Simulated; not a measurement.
# Collinear magnetic orders of EuMg, part 2 of 2

A self-consistent run ends on one state, which hangs on the start. Several orders of EuMg are therefore started and their energies compared.

Plane-wave spin-polarised DFT; first run at PBEsol with U = 6 eV on Eu f; each input names its own settings.

So far, largest site moment (μB): step 2 (run 1 (ferro +)) 7.02; step 3 (order 2, typed as antiferro q=(1/2,1/2,1/2) +−) 7.00.

## 4. Start 3: antiferro q=(0,0,1/2) +−

Level of this step: PBEsol with U = 6 eV on Eu f; plane-wave spin-polarised DFT, collinear, default PAW files, self-consistent single point.

A self-consistent run from these starting moments shows which magnetic state they lead to.

The cell is doubled to 4 atoms to hold this order.

This run holds the same structure in another cell (a 8.083 → 4.041 Å, b 5.715 → 4.041 Å, c 5.715 → 8.083 Å, α 60.0 → 90.0°, β 45.0 → 90.0°, γ 45.0 → 90.0°).

input.yaml

```yaml
crystal:
  lattice:
    - [4.04133276, 0.0, 0.0]
    - [0.0, 4.04133276, 0.0]
    - [0.0, 0.0, 8.08266552]
  atoms:
    - { symbol: Eu, position: [0.5, 0.5, 0.25], spin: 7.0 }
    - { symbol: Eu, position: [0.5, 0.5, 0.75], spin: -7.0 }
    - { symbol: Mg, position: [0.0, 0.0, 0.0] }
    - { symbol: Mg, position: [0.0, 0.0, 0.5] }
magnetization:
  spin_polarized: true
kpoints:
  mp_grid: { grid: [10, 10, 5] }
hamiltonian:
  xc: pbesol
  hubbard:
    sites: [{ species: Eu, l: f, u_eff: 6.0 }]
    projectors: ortho-atomic
scf:
  occupations: { method: fermi_dirac, width: 0.1 }
  lower_state_search: "off"
checkpoint:
  write: ground.run
  compress: false
  write_wavefunctions: false
  write_every: 100000
```

The run is started by

```sh
$ dft run input.yaml --threads 4 --pin off --max-ram 8192MiB --backend cpu --events-out ev --progress --plain --runs-dir out
```

Numbers of over 12 decimals in the logs are rounded to 6 here.

What it wrote:

```text
[...]
Crystal: 4 atoms, lattice volume = 132.009 Å³
Basis set: ecut = 420 eV, 2587 PW (Γ)
Bands: 41, of which v1, the nominal top of the filled ones, is band 27 counted from 1 (26 counted from 0)
Symmetry: 16 space group operations
[...]
k-points: 63 of 500
[...]
Starting moments: Σ|m| = 14 μB on 2 of 4 sites
[...]
Per-site moments (μB) at R_I (Å): [(7.019664, 1.443707), (-7.019664, 1.443707), (-5.926098047059128e-17, 1.443707), (7.239504763773586e-17, 1.443707)]
Free energy (F): -21152.810039 eV
[...]
Internal energy: -21152.713560 eV  (E = F + TS)
E sigma→0 (E₀):  -21152.761800 eV
Entropy (-TS):   -0.096479 eV (-24.120 meV/atom)
Fermi energy:    7.455347 eV
[...]
Occupation matrices written to <dir>
[key lines of the parts left out:]
SCF converged after 13 iterations
Magnetization: 0.0000 μB (27.0000 up, 27.0000 down)
```

It took 9.2 s on 4 threads of Arm Neoverse V1, shared host; peak memory 0.83 GiB; 36 s of CPU time.

Site moment by atom:

```csv
atom,site moment (μB)
Eu1,7.02
Eu2,-7.02
Mg3,0.00
Mg4,0.00
```

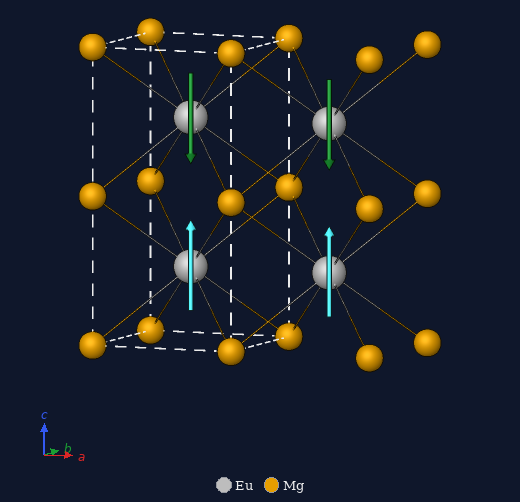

Site moment as arrows, the longest 7.02 μB. Up and down stand for the sign. Arrows give size and sign along the axis of quantisation, drawn up and down the page. The two directions have two colours. 2×1×1 cells are drawn. Some periodic images of atoms are drawn too.

The run ends antiferromagnetic, with moments up to 7.02 μB, 1.62 meV an atom below the first run in free energy.

## 5. Order 4, typed as antiferro q=(0,1/2,1/2) +−

A self-consistent run from these starting moments shows which magnetic state they lead to.

The cell is doubled to 4 atoms to hold this order.

This run holds the same structure in another cell (b 4.041 → 8.083 Å, c 8.083 → 5.715 Å, α 90.0 → 45.0°).

input.yaml, the sections that differ from step 4:

```yaml
crystal:
  lattice:
    - [4.04133276, 0.0, 0.0]
    - [0.0, 8.08266552, 0.0]
    - [0.0, 4.04133276, 4.04133276]
  atoms:
    - { symbol: Eu, position: [0.5, 0.0, 0.5], spin: 7.0 }
    - { symbol: Eu, position: [0.5, 0.5, 0.5], spin: -7.0 }
    - { symbol: Mg, position: [0.0, 0.0, 0.0] }
    - { symbol: Mg, position: [0.0, 0.5, 0.0] }
kpoints:
  mp_grid: { grid: [10, 5, 10] }
# magnetization, hamiltonian, scf, checkpoint: as in step 4
```

What it wrote:

```text
[...]
Crystal: 4 atoms, lattice volume = 132.009 Å³
Basis set: ecut = 420 eV, 2617 PW (Γ)
Bands: 41, of which v1, the nominal top of the filled ones, is band 27 counted from 1 (26 counted from 0)
Symmetry: 16 space group operations
[...]
k-points: 72 of 500
[...]
Starting moments: Σ|m| = 14 μB on 2 of 4 sites
[...]
Per-site moments (μB) at R_I (Å): [(7.050483, 1.443707), (-7.050483, 1.443707), (-6.430451125710961e-16, 1.443707), (6.430451125710961e-16, 1.443707)]
Free energy (F): -21152.839881 eV
[...]
Internal energy: -21152.745871 eV  (E = F + TS)
E sigma→0 (E₀):  -21152.792876 eV
Entropy (-TS):   -0.094010 eV (-23.502 meV/atom)
Fermi energy:    7.426877 eV
[...]
Occupation matrices written to <dir>
[key lines of the parts left out:]
SCF converged after 14 iterations
Magnetization: 0.0000 μB (27.0000 up, 27.0000 down)
```

Elapsed: 11 s, on 4 threads; peak memory 0.92 GiB.

The run ends antiferromagnetic, with moments up to 7.05 μB, 9.08 meV an atom below the first run in free energy.

## 6. Ranking

Lowest of the starts tried; no proof of the ground state. Ranking, by row:

```csv
typed order,final state,order kept,energy over the lowest (meV an atom),energy (meV a magnetic atom),largest moment (μB),net moment (μB a cell),atoms
"antiferro q=(0,1/2,1/2) +-",antiferromagnetic,yes,0,0,7.05,0,4
"antiferro q=(0,0,1/2) +-",antiferromagnetic,yes,7.461,14.92,7.02,0,4
ferro +,ferromagnetic,yes,9.079,18.16,7.017,7.296,2
"antiferro q=(1/2,1/2,1/2) +-",antiferromagnetic,yes,11.47,22.94,6.996,0,4
```

## 7. Check by the couplings

Couplings from a run on the lowest state (constrained moments), the nearest shells, then any above a tenth of the largest J:

```csv
pair,distance (Å),mean J (meV),range within the shell (meV)
Eu–Eu,4.04,-0.249,0
Eu–Eu,5.72,-0.517,0.074
Eu–Eu,7.00,0.778,0
Eu–Eu,8.08,0.285,0.051
Eu–Eu,9.04,-0.0404,0.011
```

With E = −Σ J e·e over ordered pairs, summed pair by pair out to 9.90 Å, the orders cost (meV a magnetic atom):

```csv
typed order,self-consistent,from the couplings
"antiferro q=(0,1/2,1/2) +-",0.0,0.0
"antiferro q=(0,0,1/2) +-",14.9,13.3
ferro +,18.2,14.4
"antiferro q=(1/2,1/2,1/2) +-",22.9,21.9
```

## 8. Summary of results

| Item | Value |
| --- | --- |
| lowest state found | antiferromagnetic (typed antiferro q=(0,1/2,1/2) +−) |
| largest site moment in that state | 7.05 μB |
| net moment a cell in that state | 0 μB |
| next state | antiferromagnetic, 14.9 meV a magnetic atom higher |

In words: Of the runs that finished, the antiferromagnetic state from the start «antiferro q=(0,1/2,1/2) +−» lies lowest, with moments up to 7.05 μB, 15 meV a magnetic atom below the next, another antiferromagnetic state. The moments on Eu change by no more than 1 % between the orders, so they keep their size. A coupling run on the lowest state with moments reads a negative rotation (-0.92 meV a cell at q = (-0.50, 0.00, -0.50) of its cell, a point of a coarse mesh), so another order, collinear or not, may lie lower; for orders in the ranking the self-consistent energies outweigh this reading. The couplings rank the orders as the self-consistent runs do; the largest miss is 3.77 meV, on an order at 18.2 meV.

What this leaves open: Only free energies at a smearing of 0.1 eV are compared; with states at the Fermi level the differences shift at zero width. Only 4 distinct end states were reached, which is no proof of the ground state: further patterns and wavevectors are not in the ranking. The cell is a computed entry of a database, at its computed volume; whether it is the phase that this substance takes at low temperature was not checked, so the results belong to this structure alone. The program's own search for lower states was off in the run that this rests on. The 4f shell is half filled, so it carries no orbital moment to first order.

[Logs and program files are shortened in this print: banners, set-up blocks, solver, clock and traceback lines can be left out without a mark of their own.]

[Logs are printed without paths, hosts, clocks, repeated set-up lines and the standing remarks that a program may print on its own settings, such as how far it seeks lower states.]

[Hosts, paths, dates, database ids (printed as entryN), source tags and the programs' standing remarks are cut or masked in the printed files.]

[Where a cell is said to come from a database of computed structures, the database is the Materials Project.]
